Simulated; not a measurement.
# Match the bands to the compounds

MoSO and MoSeS in single layers of one structure, both computed with PBE. They differ in one element alone, O and Se, which stand in one column of the periodic table. Each panel has its zero at its own valence-band top.

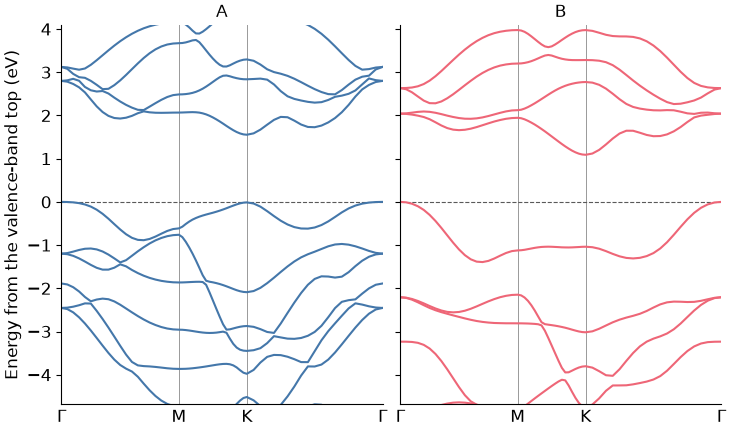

**Which panel shows which compound? The gap rises down the column in these runs.**

A is MoSeS and B is MoSO.

```
compound  a (Å)  gap on the path (eV)      kind  valence top  conduction bottom
    MoSO   3.00                  1.09  indirect            Γ                  K
   MoSeS   3.25                  1.55  indirect            Γ                  K
```

Both gaps are indirect on this path. Spin–orbit coupling is left out, which matters most for the heaviest of them.

What the underlying runs cost (SCF and bands, PBE, 3 atoms, cutoff 420 eV), on shared hosts:

| formula | k-mesh | hardware | wall time |
| --- | --- | --- | --- |
| MoSO | 10×10×1 | 4 threads of Arm Neoverse V2 | 5.4 s |
| MoSeS | 9×9×1 | 4 threads of Intel Xeon Platinum 8259CL at 2.50GHz (Skylake/Cascade Lake) | 10 s |
